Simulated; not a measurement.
# Geometry relaxation of TiAl₂ (part 1 of 2)

- system: TiAl₂ (Cmmm, 6 atoms in the cell)
- method: DFT r2SCAN, scalar-relativistic, plane waves, PAW, no spin polarisation

The structure derives from an entry of the Crystallography Open Database. Figures and captions count atoms from 1; the log counts them from 0 in places.

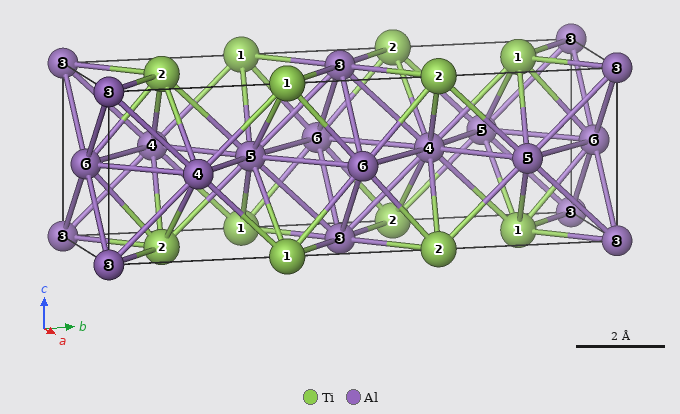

Fig. 1: The starting structure (ball-and-stick view of the cell 2 times as large as that of the calculation, set on its symmetry axes, seen slightly off an axis; atoms are numbered from 1 in the order of the input). An atom can appear more than once, as a periodic image.

## Input
```yaml
crystal:
  lattice:
    - [1.97955, -6.0472, 0.0]
    - [1.97955, 6.0472, 0.0]
    - [0.0, 0.0, 4.0315]
  atoms:
    - { symbol: Ti, position: [0.649, 0.351, 0.0] }
    - { symbol: Ti, position: [0.351, 0.649, 0.0] }
    - { symbol: Al, position: [0.0, 0.0, 0.0] }
    - { symbol: Al, position: [0.824, 0.176, 0.5] }
    - { symbol: Al, position: [0.176, 0.824, 0.5] }
    - { symbol: Al, position: [0.5, 0.5, 0.5] }
basis:
  ecutwfc: 500
kpoints:
  mp_grid: { grid: [6, 6, 6] }
hamiltonian:
  xc: r2scan
scf:
  occupations: { method: gaussian, width: 0.1 }
output:
  forces: true
  stress: true
  eigenvalues: true
relax:
  adjacent_minimum: "off"
  f_tol: 0.05
  max_steps: 80
  cell: { stress_tol: 0.5 }
```

Hardware: 1 thread of Intel Xeon @ 2.50GHz (Skylake/Cascade Lake), 189 GiB of memory available, shared host.

Command:
```bash
dft run input.yaml --threads 1 --pin off --max-ram 2560MiB --backend cpu --events-out ev --progress --plain --runs-dir out
```

## The program's output
```
Engine: dft, x86_64-unknown-linux-gnu
Pseudopotentials: kind: paw
Pseudopotential: Ti, paw, valence charge 12, recommended cutoff 500 eV (meta_gga), Ti.paw
Pseudopotential: Al, paw, valence charge 3, recommended cutoff 500 eV (meta_gga), Al.paw
Functional definition: r2SCAN
  parameter k0 = 0.174
  parameter k1 = 0.065
  parameter a1 = 4.9479
  exchange = r2scan_x(k0 = k0, k1 = k1, a1 = a1)
  correlation = r2scan_c
Crystal: 6 atoms, lattice volume = 96.520 Å³
Basis set: ecut = 500 eV, 2467 PW (Γ), exchange–correlation on 192×192×120 points (64 copies of the dense FFT grid, shifted against one another)
Bands: 24, of which v1, the nominal top of the filled ones, is band 18 counted from 1 (17 counted from 0)
Symmetry: 8 space group operations
Space group: Cmmm (ITA 65), of the structure as read, at distance tolerance 4.6e-5 Å
k-points: 52 of 216
Non-local potential: Ti, projectors of the file, l = 0: 3, l = 1: 2, l = 2: 3, l = 3: 1
Non-local potential: Al, projectors of the file, l = 0: 2, l = 1: 2, l = 2: 1
PAW form: soft (Blöchl's): semilocal exchange-correlation on the pseudo side does not see the compensation charge
PAW frozen core: Ti, regenerated for the run's functional (the file was generated under x = pbe(κ = 0.804, μ = 0.2195149727645171), c = pbe(β = 0.06672455060314922))
PAW frozen core: Al, regenerated for the run's functional (the file was generated under x = pbe(κ = 0.804, μ = 0.2195149727645171), c = pbe(β = 0.06672455060314922))
PAW one-centre angular grid: Ti, 590 points (default); XC on 160 Gauss nodes
PAW one-centre angular grid: Al, 302 points (default); XC on 160 Gauss nodes
Initial density: superposition of atomic densities (neutral atoms: chi_scale 0, normalization atom), corrected by the library's trained network
Initial wavefunctions: pseudopotential atomic-orbital guess
Functional: x = r2scan, c = r2scan; τ floored in thin density (d = 2e-4 eV/Å³)
SCF iter   1: F=—  HF=-7173.029274 eV  |F-HF|=—  |Δ(HF+E_count)|=         —  Δρ=1.15e-2  dr2=1.41e-1  dr2_τ=4.39e-2  ethr=1.77e-3  ⟨swp⟩=6.1  Hψ=6317  notcnv=0
preconditioner: auto → Kerker (q_TF=auto, 2.315 Å⁻¹)  [metal: Δε(μ)=0.002 eV  Ē_g=5.140 eV  σ=0.100 eV  W_gap=0.01  n_scr=26 (ndim 8)  ℏωp=16.9 eV  f_vac=0.000  D(μ)=3.35/eV (n_scr^D=26)]
SCF iter   2: F=—  HF=-7173.100399 eV  |F-HF|=—  |Δ(HF+E_count)|=   7.11e-2  Δρ=3.87e-3  dr2=1.89e-2  dr2_τ=3.12e-3  ethr=3.92e-4  ⟨swp⟩=2.1  Hψ=2754  notcnv=0  defer=60
SCF iter   3: F=—  HF=-7173.099937 eV  |F-HF|=—  |Δ(HF+E_count)|=   4.62e-4  Δρ=2.25e-3  dr2=5.33e-3  dr2_τ=1.22e-4  ethr=5.25e-5  ⟨swp⟩=2.1  Hψ=1680  notcnv=0  defer=60
SCF iter   4: F=—  HF=-7173.099941 eV  |F-HF|=—  |Δ(HF+E_count)|=   4.64e-6  Δρ=2.84e-4  dr2=7.97e-5  dr2_τ=3.41e-6  ethr=1.48e-5  ⟨swp⟩=2.1  Hψ=1700  notcnv=0  defer=60
SCF iter   5: F=—  HF=-7173.099936 eV  |F-HF|=—  |Δ(HF+E_count)|=   5.07e-6  Δρ=6.44e-5  dr2=5.25e-6  dr2_τ=2.68e-7  ethr=2.21e-7  ⟨swp⟩=2.4  Hψ=1998  notcnv=0  defer=60
SCF iter   6: F=—  HF=-7173.099938 eV  |F-HF|=—  |Δ(HF+E_count)|=   1.28e-6  Δρ=1.76e-5  dr2=3.04e-7  dr2_τ=9.86e-9  ethr=1.46e-8  ⟨swp⟩=2.0  Hψ=1698  notcnv=0  defer=60
SCF iter   7: F=-7173.099938 eV  HF=-7173.099938 eV  |F-HF|=8.97e-8  |Δ(HF+E_count)|=   5.51e-7  Δρ=7.15e-6  dr2=6.56e-8  dr2_τ=9.91e-10  ethr=2.78e-10  ⟨swp⟩=8.9  Hψ=5275  notcnv=0
SCF 1 converged in 7 iterations: F = -7173.099938 eV  dr2 = 6.56e-8
  greatest PAW one-centre occupation: 1.001 electrons in one spin orbital (limit 2), on the Ti atom at site 1 (counted from 0), in its partial waves of l = 1
relax step   1: F+E_penalty+E_count = -7173.09993825 eV  Δ(F+E_penalty+E_count) = +0.000e0 eV  max|allowed force component| = 9.505e-1 eV/Å  Δτ_max = 0.0000 Å  P = -1.783 GPa  Ω = 96.520 Å³  (7 SCF iters, dr2 threshold 1.00e-7 eV, accepted)
Crystal: 6 atoms, lattice volume = 90.556 Å³
Basis set: ecut = 500 eV, 2285 PW (Γ), exchange–correlation on 192×192×120 points (64 copies of the dense FFT grid, shifted against one another)
Initial density: handed on by an earlier stage of this run
Initial wavefunctions: those handed on with the density
iter 1 solved again at ethr=2.98e-3 eV; its pass at ethr=3.10e-3 eV (dr2=1.07e0 eV) is discarded
SCF iter   1: F=—  HF=-7172.848582 eV  |F-HF|=—  |Δ(HF+E_count)|=         —  Δρ=2.20e-2  dr2=1.08e0  dr2_τ=4.11e0  ethr=2.98e-3  ⟨swp⟩=1.0  Hψ=7819  notcnv=0
preconditioner: auto → Kerker (q_TF=auto, 2.339 Å⁻¹)  [metal: Δε(μ)=0.016 eV  Ē_g=5.217 eV  σ=0.100 eV  W_gap=0.09  n_scr=26 (ndim 8)  ℏωp=17.5 eV  f_vac=0.000  D(μ)=3.50/eV (n_scr^D=26)]
SCF iter   2: F=—  HF=-7173.074976 eV  |F-HF|=—  |Δ(HF+E_count)|=   2.26e-1  Δρ=1.20e-2  dr2=3.10e-1  dr2_τ=6.33e-3  ethr=2.98e-3  ⟨swp⟩=2.9  Hψ=2394  notcnv=0
SCF iter   3: F=—  HF=-7173.029423 eV  |F-HF|=—  |Δ(HF+E_count)|=   4.56e-2  Δρ=6.42e-3  dr2=9.28e-2  dr2_τ=4.82e-3  ethr=8.61e-4  ⟨swp⟩=2.3  Hψ=2151  notcnv=0  defer=28
SCF iter   4: F=—  HF=-7173.014675 eV  |F-HF|=—  |Δ(HF+E_count)|=   1.47e-2  Δρ=1.31e-3  dr2=1.99e-3  dr2_τ=1.94e-4  ethr=2.58e-4  ⟨swp⟩=2.0  Hψ=1848  notcnv=0  defer=51
SCF iter   5: F=—  HF=-7173.014573 eV  |F-HF|=—  |Δ(HF+E_count)|=   1.02e-4  Δρ=5.97e-4  dr2=2.51e-4  dr2_τ=1.56e-5  ethr=5.53e-6  ⟨swp⟩=2.1  Hψ=1619  notcnv=0  defer=51
SCF iter   6: F=—  HF=-7173.014571 eV  |F-HF|=—  |Δ(HF+E_count)|=   1.80e-6  Δρ=1.04e-4  dr2=9.10e-6  dr2_τ=3.44e-7  ethr=6.97e-7  ⟨swp⟩=2.0  Hψ=1706  notcnv=0  defer=51
SCF iter   7: F=-7173.014573 eV  HF=-7173.014572 eV  |F-HF|=3.46e-8  |Δ(HF+E_count)|=   1.74e-6  Δρ=1.60e-5  dr2=3.14e-7  dr2_τ=1.26e-8  ethr=1.67e-9  ⟨swp⟩=7.2  Hψ=5824  notcnv=0
SCF 2 converged in 7 iterations: F = -7173.014573 eV  dr2 = 3.14e-7
relax step   2: F+E_penalty+E_count = -7173.01457252 eV  Δ(F+E_penalty+E_count) = +8.537e-2 eV  max|allowed force component| = 1.511e0 eV/Å  Δτ_max = 0.1946 Å  P = +5.513 GPa  Ω = 90.556 Å³  energy of the carried Pulay correction = +1.386e-3 eV  (7 SCF iters, dr2 threshold 6.00e-7 eV, rejected (line search))
Crystal: 6 atoms, lattice volume = 94.470 Å³
Basis set: ecut = 500 eV, 2395 PW (Γ), exchange–correlation on 192×192×120 points (64 copies of the dense FFT grid, shifted against one another)
iter 1 solved again at ethr=1.61e-3 eV; its pass at ethr=3.10e-3 eV (dr2=5.79e-1 eV) is discarded
SCF iter   1: F=—  HF=-7172.643388 eV  |F-HF|=—  |Δ(HF+E_count)|=         —  Δρ=1.60e-2  dr2=5.82e-1  dr2_τ=1.69e0  ethr=1.61e-3  ⟨swp⟩=1.0  Hψ=7603  notcnv=0
preconditioner: auto → Kerker (q_TF=auto, 2.323 Å⁻¹)  [metal: Δε(μ)=0.032 eV  Ē_g=5.203 eV  σ=0.100 eV  W_gap=0.18  n_scr=26 (ndim 8)  ℏωp=17.1 eV  f_vac=0.000  D(μ)=3.40/eV (n_scr^D=26)]
SCF iter   2: F=—  HF=-7173.237299 eV  |F-HF|=—  |Δ(HF+E_count)|=   5.94e-1  Δρ=7.66e-3  dr2=1.32e-1  dr2_τ=3.50e-3  ethr=1.61e-3  ⟨swp⟩=2.7  Hψ=2363  notcnv=0
SCF iter   3: F=—  HF=-7173.220883 eV  |F-HF|=—  |Δ(HF+E_count)|=   1.64e-2  Δρ=3.96e-3  dr2=4.68e-2  dr2_τ=1.36e-3  ethr=3.66e-4  ⟨swp⟩=2.0  Hψ=1894  notcnv=0  defer=27
SCF iter   4: F=—  HF=-7173.213386 eV  |F-HF|=—  |Δ(HF+E_count)|=   7.50e-3  Δρ=7.71e-4  dr2=1.50e-3  dr2_τ=7.74e-5  ethr=1.30e-4  ⟨swp⟩=2.1  Hψ=1845  notcnv=0  defer=38
SCF iter   5: F=—  HF=-7173.213129 eV  |F-HF|=—  |Δ(HF+E_count)|=   2.57e-4  Δρ=4.22e-4  dr2=1.03e-4  dr2_τ=8.34e-6  ethr=4.15e-6  ⟨swp⟩=2.0  Hψ=1649  notcnv=0  defer=38
SCF iter   6: F=—  HF=-7173.213155 eV  |F-HF|=—  |Δ(HF+E_count)|=   2.58e-5  Δρ=6.26e-5  dr2=4.28e-6  dr2_τ=1.68e-7  ethr=2.86e-7  ⟨swp⟩=2.0  Hψ=1706  notcnv=0  defer=38
SCF iter   7: F=—  HF=-7173.213142 eV  |F-HF|=—  |Δ(HF+E_count)|=   1.31e-5  Δρ=1.55e-5  dr2=3.04e-7  dr2_τ=9.04e-9  ethr=1.19e-8  ⟨swp⟩=2.0  Hψ=1704  notcnv=0  defer=38
SCF iter   8: F=—  HF=-7173.213142 eV  |F-HF|=—  |Δ(HF+E_count)|=   4.06e-7  Δρ=6.37e-6  dr2=6.10e-8  dr2_τ=7.43e-10  ethr=8.43e-10  ⟨swp⟩=2.0  Hψ=1709  notcnv=0  defer=38
SCF iter   9: F=-7173.213142 eV  HF=-7173.213142 eV  |F-HF|=2.18e-9  |Δ(HF+E_count)|=   6.84e-8  Δρ=1.74e-6  dr2=3.19e-9  dr2_τ=9.91e-11  ethr=1.67e-11  ⟨swp⟩=7.2  Hψ=5151  notcnv=0
SCF 3 converged in 9 iterations: F = -7173.213142 eV  dr2 = 3.19e-9
relax step   3: F+E_penalty+E_count = -7173.21314234 eV  Δ(F+E_penalty+E_count) = -1.132e-1 eV  max|allowed force component| = 1.851e-1 eV/Å  Δτ_max = 0.0749 Å  P = -0.087 GPa  Ω = 94.470 Å³  energy of the carried Pulay correction = +4.668e-4 eV  (9 SCF iters, accepted)
Crystal: 6 atoms, lattice volume = 94.101 Å³
Basis set: ecut = 500 eV, 2383 PW (Γ), exchange–correlation on 192×192×120 points (64 copies of the dense FFT grid, shifted against one another)
iter 1 solved again at ethr=2.37e-5 eV; its pass at ethr=3.10e-3 eV (dr2=8.54e-3 eV) is discarded
SCF iter   1: F=—  HF=-7173.191922 eV  |F-HF|=—  |Δ(HF+E_count)|=         —  Δρ=2.49e-3  dr2=8.35e-3  dr2_τ=4.53e-2  ethr=2.37e-5  ⟨swp⟩=1.0  Hψ=6108  notcnv=0
preconditioner: auto → Kerker (q_TF=auto, 2.325 Å⁻¹)  [metal: Δε(μ)=0.023 eV  Ē_g=5.148 eV  σ=0.100 eV  W_gap=0.13  n_scr=26 (ndim 8)  ℏωp=17.1 eV  f_vac=0.000  D(μ)=2.73/eV (n_scr^D=18)]
SCF iter   2: F=—  HF=-7173.218815 eV  |F-HF|=—  |Δ(HF+E_count)|=   2.69e-2  Δρ=1.18e-3  dr2=2.55e-3  dr2_τ=4.96e-5  ethr=2.32e-5  ⟨swp⟩=2.0  Hψ=2171  notcnv=0
SCF iter   3: F=—  HF=-7173.218459 eV  |F-HF|=—  |Δ(HF+E_count)|=   3.56e-4  Δρ=5.14e-4  dr2=6.00e-4  dr2_τ=2.35e-5  ethr=7.09e-6  ⟨swp⟩=2.2  Hψ=1568  notcnv=0
SCF iter   4: F=—  HF=-7173.218346 eV  |F-HF|=—  |Δ(HF+E_count)|=   1.13e-4  Δρ=1.59e-4  dr2=2.64e-5  dr2_τ=2.30e-6  ethr=1.67e-6  ⟨swp⟩=2.0  Hψ=1615  notcnv=0
SCF iter   5: F=—  HF=-7173.218343 eV  |F-HF|=—  |Δ(HF+E_count)|=   2.48e-6  Δρ=7.57e-5  dr2=3.47e-6  dr2_τ=2.93e-7  ethr=7.34e-8  ⟨swp⟩=2.1  Hψ=1670  notcnv=0
SCF iter   6: F=-7173.218345 eV  HF=-7173.218345 eV  |F-HF|=3.51e-8  |Δ(HF+E_count)|=   1.21e-6  Δρ=1.15e-5  dr2=1.67e-7  dr2_τ=9.17e-9  ethr=1.67e-9  ⟨swp⟩=5.8  Hψ=5404  notcnv=0
SCF 4 converged in 6 iterations: F = -7173.218345 eV  dr2 = 1.67e-7
relax step   4: F+E_penalty+E_count = -7173.21834461 eV  Δ(F+E_penalty+E_count) = -5.202e-3 eV  max|allowed force component| = 2.728e-2 eV/Å  Δτ_max = 0.0197 Å  P = +0.252 GPa  Ω = 94.101 Å³  energy of the carried Pulay correction = +5.518e-4 eV  (6 SCF iters, dr2 threshold 6.00e-7 eV, accepted)
Initial wavefunctions: pseudopotential atomic-orbital guess (no wavefunctions were taken with the density)
iter 1 solved again at ethr=1.50e-7 eV; its pass at ethr=3.10e-3 eV (dr2=5.41e-5 eV) is discarded
SCF iter   1: F=—  HF=-7173.217825 eV  |F-HF|=—  |Δ(HF+E_count)|=         —  Δρ=4.15e-5  dr2=3.27e-7  dr2_τ=2.02e-6  ethr=1.50e-7  ⟨swp⟩=2.8  Hψ=9218  notcnv=0
preconditioner: auto → Kerker (q_TF=auto, 2.325 Å⁻¹)  [metal: Δε(μ)=0.006 eV  Ē_g=5.155 eV  σ=0.100 eV  W_gap=0.03  n_scr=26 (ndim 8)  ℏωp=17.1 eV  f_vac=0.000  D(μ)=2.81/eV (n_scr^D=26)]
SCF iter   2: F=—  HF=-7173.217811 eV  |F-HF|=—  |Δ(HF+E_count)|=   1.32e-5  Δρ=2.25e-5  dr2=1.41e-7  dr2_τ=8.20e-8  ethr=9.07e-10  ⟨swp⟩=2.1  Hψ=1810  notcnv=0
SCF iter   3: F=—  HF=-7173.217812 eV  |F-HF|=—  |Δ(HF+E_count)|=   1.87e-7  Δρ=6.32e-6  dr2=4.94e-8  dr2_τ=2.62e-9  ethr=3.91e-10  ⟨swp⟩=2.0  Hψ=1785  notcnv=0
SCF iter   4: F=-7173.217812 eV  HF=-7173.217812 eV  |F-HF|=5.51e-9  |Δ(HF+E_count)|=  7.71e-10  Δρ=2.12e-6  dr2=5.34e-9  dr2_τ=1.95e-10  ethr=1.67e-11  ⟨swp⟩=2.7  Hψ=4528  notcnv=0
SCF 5 converged in 4 iterations: F = -7173.217812 eV  dr2 = 5.34e-9
relax step   5: F+E_penalty+E_count = -7173.21781165 eV  Δ(F+E_penalty+E_count) = +5.330e-4 eV  max|allowed force component| = 2.717e-2 eV/Å  Δτ_max = 0.0000 Å  P = +0.249 GPa  Ω = 94.101 Å³  stress off target by 2.76e-1 GPa  SCF on the basis re-selected at this cell (its energy is not comparable with the rows above)  (4 SCF iters)
```
